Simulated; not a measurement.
# How the lattice of Na takes up heat

Sodium (Na) in the cubic space group Im3̄m, with a = 4.170 Å. The phonons behind the curve were computed with PBEsol by linear response on a 4 × 4 × 4 mesh of wavevectors (a plane-wave cutoff of 420 eV and 16 × 16 × 16 k-points), at the computed lattice constants.

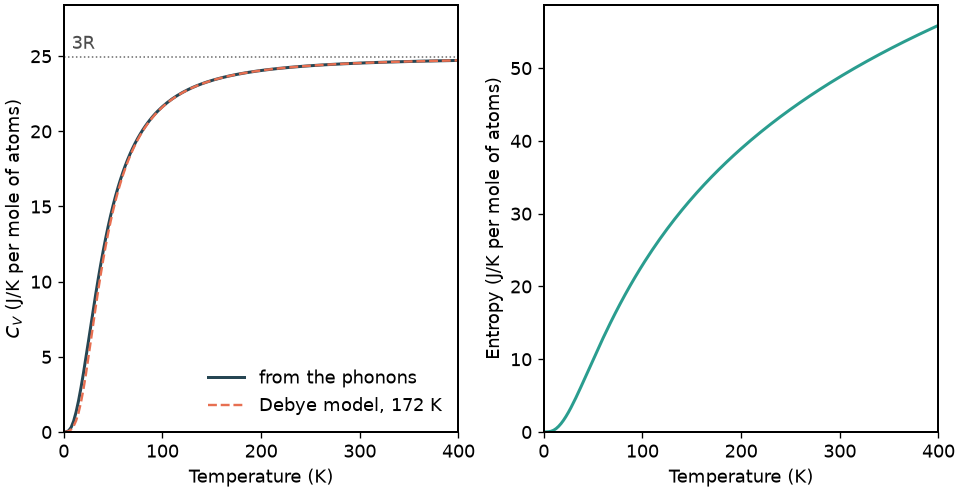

At 300 K the heat capacity is 24.5 J/K per mole of atoms, 98 % of the classical 3R = 24.9. It passes half of the classical value at 41 K. The highest phonon frequency is 131 cm⁻¹, which corresponds to 189 K: far below that temperature the stiffest modes are hardly excited. The dashed line is a Debye model with 172 K, taken from the second moment of the spectrum. It departs most near 22 K, where it is 1.1 J/K lower than the sum over the computed modes. The vibrational entropy at 300 K is 48.8 J/K per mole of atoms. The calculation is harmonic and at constant volume, so a measured heat capacity at constant pressure lies somewhat higher at high temperature.

Cost of the run (DFPT phonons, PBEsol, Na, 1 atom, k-mesh 16×16×16, cutoff 420 eV, q-mesh 4×4×4): 74 s of wall time on 4 threads of Arm Neoverse V2, shared host.
